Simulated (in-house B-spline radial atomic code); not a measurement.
# Sm³⁴⁺: excited configurations

How much energy does it take to promote electrons of Sm³⁴⁺ to other shells? Each configuration is solved by itself and compared with the reference.

The numbers are computed with in-house B-spline radial atomic code version 1 (Dirac-Hartree-Fock, average of configuration, Fermi nucleus, basis-set limit), except any that are marked as measured or tabulated.

### 1 Starting point

| Quantity | Value |
| --- | --- |
| element | samarium (Z = 62) |
| charge | +34 |
| electrons | 28 |
| configuration | [Ar] 3d10 |
| Hamiltonian | Dirac-Coulomb |
| nucleus | Fermi, rms radius 5.082 fm |

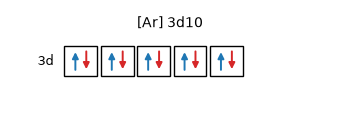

Occupation of the outer shells (arrows by Hund's rule).

Settings, as recorded:

```ini
Z = 62
electrons = 28.0
configuration = [Ar] 3d10
hamiltonian = dirac
method = hf
spin_polarised = False
nucleus = fermi
rms_radius = 5.0819
mass_number = 152
atomic_mass = 151.919738646
speed_of_light = 137.035999084
```

From the earlier run of the reference: total energy -9773.116453 hartree. Levels, eight at most:

```
orbital  occupation  energy (eV)  <r> (bohr)
  2s1/2           2     -9145.35     0.09618
  2p1/2           2     -8726.73     0.08061
  2p3/2           4     -8118.96     0.08715
  3s1/2           2     -3013.64      0.2493
  3p1/2           2     -2835.05      0.2388
  3p3/2           4     -2704.21      0.2502
  3d3/2           4     -2404.90      0.2215
  3d5/2           6     -2376.42      0.2252
```

### 2 [Ar] 3d9 7g1

Changes to the settings of step 1:

```diff
@@ -2,3 +2,3 @@
 electrons = 28.0
-configuration = [Ar] 3d10
+configuration = [Ar] 3d9 7g1
 hamiltonian = dirac
```

Results of the run (chosen fields of its result record, rounded):

```text
{
  "status": "converged",
  "scf [iteration, energy, orbital gradient]": [
    [1, -9623.20181663, 5.04],
    [2, -9695.91856653, 0.894],
    [3, -9697.69817274, 0.37],
    [4, -9698.01257507, 0.154],
    [5, -9698.07716342, 0.025],
    [6, -9698.07904057, 0.000198],
    [7, -9698.07904065, 4.94e-06],
    [8, -9698.07904065, 1.57e-07]
  ],
  "energy [hartree]": {"total": -9698.07904065, "kinetic": 10558.0565464, "nuclear": -22168.628929, "coulomb": 2092.96875651, "exact_exchange": -180.475414617},
  "breit [hartree]": {"gaunt": 9.913124, "retardation": -1.013887, "frequency_dependence": -0.1308274},
  "qed [hartree]": {"self_energy": 7.187304, "uehling": -1.127129, "wichmann_kroll": 0.03377143},
  "recoil [hartree]": 0.02359379,
  "total_with_corrections [hartree]": -9683.19309139,
  "orbitals [hartree, bohr; first row names the columns]": [
    ["name", "occ", "eps", "<r>"],
    ["1s1/2", 2.0, -1785.4593, 0.022735],
    ["2s1/2", 2.0, -339.80912, 0.09611],
    ["2p1/2", 2.0, -324.4651, 0.080547],
    ["2p3/2", 4.0, -302.1073, 0.087069],
    ["3s1/2", 2.0, -113.42453, 0.24786],
    ["3p1/2", 2.0, -106.89538, 0.23721],
    ["3p3/2", 4.0, -102.01465, 0.24846],
    ["3d3/2", 3.6, -91.35424, 0.21933],
    ["3d5/2", 5.4, -90.28638, 0.22288],
    ["7g7/2", 0.44444, -12.57269, 1.7986],
    ["7g9/2", 0.55556, -12.566765, 1.7997]
  ],
  "sum_r [bohr^k]": {"-1": 357.5685, "1": 6.50336, "2": 4.811335},
  "energy_minus_base [hartree]": 75.0374126,
  "energy_minus_base_with_corrections [hartree]": 74.9821877
}
```

Wall time 0.74 s (1 thread, shared host).

energy_minus_base is the energy less that of the reference run.

### 3 Configuration [Ar] 3d9 7d1

Changes to the settings of step 2:

```diff
@@ -2,3 +2,3 @@
 electrons = 28.0
-configuration = [Ar] 3d9 7g1
+configuration = [Ar] 3d9 7d1
 hamiltonian = dirac
```

Result record:

```text
{
  "status": "converged",
  "scf [iteration, energy, orbital gradient]": [
    [1, -9624.37269594, 5.05],
    [2, -9696.80855298, 0.917],
    [3, -9698.66003741, 0.377],
    [4, -9698.9855344, 0.156],
    [5, -9699.05169998, 0.0261],
    [6, -9699.0537141, 0.000209],
    [7, -9699.05371419, 3.57e-06],
    [8, -9699.05371419, 1.16e-07]
  ],
  "energy [hartree]": {"total": -9699.05371419, "kinetic": 10559.0840425, "nuclear": -22170.8010181, "coulomb": 2093.19207251, "exact_exchange": -180.528811092},
  "breit [hartree]": {"gaunt": 9.916361, "retardation": -1.014584, "frequency_dependence": -0.1308182},
  "qed [hartree]": {"self_energy": 7.1872, "uehling": -1.12711, "wichmann_kroll": 0.03377084},
  "recoil [hartree]": 0.02358163,
  "total_with_corrections [hartree]": -9684.16531286,
  "orbitals [hartree, bohr; first row names the columns]": [
    ["name", "occ", "eps", "<r>"],
    ["1s1/2", 2.0, -1785.4225, 0.022735],
    ["2s1/2", 2.0, -339.78362, 0.096114],
    ["2p1/2", 2.0, -324.4365, 0.08055],
    ["2p3/2", 4.0, -302.08015, 0.087073],
    ["3s1/2", 2.0, -113.43487, 0.24789],
    ["3p1/2", 2.0, -106.90341, 0.23725],
    ["3p3/2", 4.0, -102.02475, 0.2485],
    ["3d3/2", 3.6, -91.358593, 0.21938],
    ["3d5/2", 5.4, -90.291449, 0.22293],
    ["7d3/2", 0.4, -13.576007, 1.8502],
    ["7d5/2", 0.6, -13.523002, 1.8579]
  ],
  "sum_r [bohr^k]": {"-1": 357.6035, "1": 6.55978, "2": 5.013032},
  "energy_minus_base [hartree]": 74.0627391,
  "energy_minus_base_with_corrections [hartree]": 74.0099662
}
```

Run time: 0.6 s. Hardware: 1 thread, shared host.

### 4 [Ne] 3s2 3p5 3d10 6g1

Changes to the settings of step 3:

```diff
@@ -2,3 +2,3 @@
 electrons = 28.0
-configuration = [Ar] 3d9 7d1
+configuration = [Ne] 3s2 3p5 3d10 6g1
 hamiltonian = dirac
```

Result record:

```text
{
  "status": "converged",
  "scf [iteration, energy, orbital gradient]": [
    [1, -9612.05327275, 5.6],
    [2, -9686.95974847, 1.02],
    [3, -9688.93397919, 0.419],
    [4, -9689.27793519, 0.173],
    [5, -9689.34716159, 0.0292],
    [6, -9689.34933928, 0.000345],
    [7, -9689.3493395, 6.78e-06],
    [8, -9689.3493395, 2.06e-07]
  ],
  "energy [hartree]": {"total": -9689.3493395, "kinetic": 10543.7196021, "nuclear": -22157.7943351, "coulomb": 2104.52114815, "exact_exchange": -179.795754632},
  "breit [hartree]": {"gaunt": 9.836746, "retardation": -1.002194, "frequency_dependence": -0.1274597},
  "qed [hartree]": {"self_energy": 7.179629, "uehling": -1.126889, "wichmann_kroll": 0.03376167},
  "recoil [hartree]": 0.02353068,
  "total_with_corrections [hartree]": -9674.53221423,
  "orbitals [hartree, bohr; first row names the columns]": [
    ["name", "occ", "eps", "<r>"],
    ["1s1/2", 2.0, -1785.4475, 0.022732],
    ["2s1/2", 2.0, -339.28974, 0.096097],
    ["2p1/2", 2.0, -323.98134, 0.080615],
    ["2p3/2", 4.0, -301.60251, 0.087156],
    ["3s1/2", 2.0, -112.80659, 0.24814],
    ["3p1/2", 1.6667, -106.5495, 0.23731],
    ["3p3/2", 3.3333, -101.68868, 0.24854],
    ["3d3/2", 4.0, -90.787699, 0.21969],
    ["3d5/2", 6.0, -89.727038, 0.22324],
    ["6g7/2", 0.44444, -17.111021, 1.2447],
    ["6g9/2", 0.55556, -17.101712, 1.2457]
  ],
  "sum_r [bohr^k]": {"-1": 357.3938, "1": 5.93126, "2": 2.885852},
  "energy_minus_base [hartree]": 83.7671137,
  "energy_minus_base_with_corrections [hartree]": 83.6430648
}
```

Run time: 0.71 s. Hardware: 1 thread, shared host.

### 5 Run with [Ar] 3d9 6d1

Changes to the settings of step 4:

```diff
@@ -2,3 +2,3 @@
 electrons = 28.0
-configuration = [Ne] 3s2 3p5 3d10 6g1
+configuration = [Ar] 3d9 6d1
 hamiltonian = dirac
```

Result record:

```text
{
  "status": "converged",
  "scf [iteration, energy, orbital gradient]": [
    [1, -9629.67083168, 5.06],
    [2, -9701.89281546, 0.937],
    [3, -9703.80705539, 0.385],
    [4, -9704.14188071, 0.158],
    [5, -9704.20930568, 0.027],
    [6, -9704.21143871, 0.000216],
    [7, -9704.21143881, 2.96e-06],
    [8, -9704.21143881, 9.9e-08]
  ],
  "energy [hartree]": {"total": -9704.21143881, "kinetic": 10564.2754714, "nuclear": -22188.2749091, "coulomb": 2100.36541682, "exact_exchange": -180.577417927},
  "breit [hartree]": {"gaunt": 9.918475, "retardation": -1.01504, "frequency_dependence": -0.1308099},
  "qed [hartree]": {"self_energy": 7.187113, "uehling": -1.127095, "wichmann_kroll": 0.03377041},
  "recoil [hartree]": 0.02358992,
  "total_with_corrections [hartree]": -9689.32143583,
  "orbitals [hartree, bohr; first row names the columns]": [
    ["name", "occ", "eps", "<r>"],
    ["1s1/2", 2.0, -1785.1394, 0.022735],
    ["2s1/2", 2.0, -339.5066, 0.096116],
    ["2p1/2", 2.0, -324.15771, 0.080552],
    ["2p3/2", 4.0, -301.8022, 0.087075],
    ["3s1/2", 2.0, -113.18193, 0.24792],
    ["3p1/2", 2.0, -106.6489, 0.23729],
    ["3p3/2", 4.0, -101.77198, 0.24854],
    ["3d3/2", 3.6, -91.101682, 0.21942],
    ["3d5/2", 5.4, -90.035074, 0.22297],
    ["6d3/2", 0.4, -18.753836, 1.317],
    ["6d5/2", 0.6, -18.667754, 1.3235]
  ],
  "sum_r [bohr^k]": {"-1": 357.8854, "1": 6.026544, "2": 3.114955},
  "energy_minus_base [hartree]": 68.9050144,
  "energy_minus_base_with_corrections [hartree]": 68.8538432
}
```

Run time: 0.57 s. Hardware: 1 thread, shared host.

### 6 Run with [Ne] 3s2 3p5 3d10 4d1

Changes to the settings of step 5:

```diff
@@ -2,3 +2,3 @@
 electrons = 28.0
-configuration = [Ar] 3d9 6d1
+configuration = [Ne] 3s2 3p5 3d10 4d1
 hamiltonian = dirac
```

Result record:

```text
{
  "status": "converged",
  "scf [iteration, energy, orbital gradient]": [
    [1, -9640.6012715, 5.63],
    [2, -9713.66667035, 1.2],
    [3, -9716.256369, 0.48],
    [4, -9716.68995832, 0.193],
    [5, -9716.7714566, 0.0376],
    [6, -9716.77474488, 0.00053],
    [7, -9716.77474542, 7.8e-06],
    [8, -9716.77474542, 1.84e-07]
  ],
  "energy [hartree]": {"total": -9716.77474542, "kinetic": 10571.3635241, "nuclear": -22246.7117579, "coulomb": 2138.92329639, "exact_exchange": -180.349807998},
  "breit [hartree]": {"gaunt": 9.857518, "retardation": -1.006325, "frequency_dependence": -0.1273968},
  "qed [hartree]": {"self_energy": 7.178763, "uehling": -1.126747, "wichmann_kroll": 0.0337574},
  "recoil [hartree]": 0.02352609,
  "total_with_corrections [hartree]": -9701.9416498,
  "orbitals [hartree, bohr; first row names the columns]": [
    ["name", "occ", "eps", "<r>"],
    ["1s1/2", 2.0, -1784.0011, 0.022732],
    ["2s1/2", 2.0, -337.90142, 0.096117],
    ["2p1/2", 2.0, -322.57638, 0.080633],
    ["2p3/2", 4.0, -300.20573, 0.087179],
    ["3s1/2", 2.0, -111.66263, 0.24849],
    ["3p1/2", 1.6667, -105.39006, 0.2377],
    ["3p3/2", 3.3333, -100.54658, 0.24899],
    ["3d3/2", 4.0, -89.608267, 0.22014],
    ["3d5/2", 6.0, -88.552946, 0.22371],
    ["4d3/2", 0.4, -44.732001, 0.50586],
    ["4d5/2", 0.6, -44.41076, 0.51023]
  ],
  "sum_r [bohr^k]": {"-1": 358.8279, "1": 5.202143, "2": 1.437206},
  "energy_minus_base [hartree]": 56.3417078,
  "energy_minus_base_with_corrections [hartree]": 56.2336293
}
```

It took 0.53 s on 1 thread, shared host.

### 7 All configurations in order

| net move | configuration | energy above the reference (eV) | with Breit, QED, recoil (eV) | largest <r> (bohr) |
| --- | --- | --- | --- | --- |
| 3p → 4d | [Ne] 3s2 3p5 3d10 4d1 | 1533.14 | 1530.20 | 0.510 |
| 3d → 6d | [Ar] 3d9 6d1 | 1875.00 | 1873.61 | 1.32 |
| 3d → 7d | [Ar] 3d9 7d1 | 2015.35 | 2013.91 | 1.86 |
| 3d → 7g | [Ar] 3d9 7g1 | 2041.87 | 2040.37 | 1.80 |
| 3p → 6g | [Ne] 3s2 3p5 3d10 6g1 | 2279.42 | 2276.04 | 1.25 |

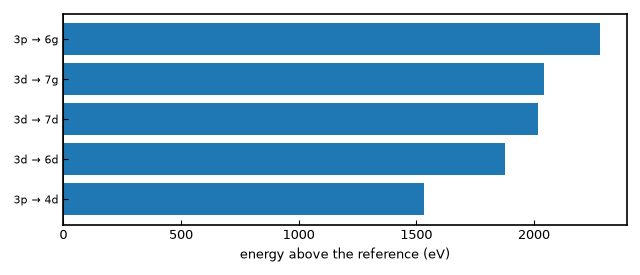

The configurations in order of energy, labelled by the net move of electrons.

Quantum defects of the promoted electron, δ = n − ζ/√(−2ε) with ζ = 35 and ε its orbital energy in hartree:

| promotion | δ |
| --- | --- |
| 3p → 4d | 0.292 |
| 3d → 6d | 0.277 |
| 3d → 7d | 0.275 |
| 3d → 7g | 0.019 |
| 3p → 6g | 0.016 |

What this shows: At the bottom stands 3p → 4d (1533.14 eV), at the top 3p → 6g (2279.42 eV). The defect is largest for 4d (0.29) and least for 6g (0.02): low angular momentum penetrates the core, high angular momentum stays outside it. Two partly filled shells share a symmetry and can mix in the average, which may lower the energy, for: 3d → 6d; 3d → 7d. These are averages over configurations, without correlation, not spectroscopic levels.
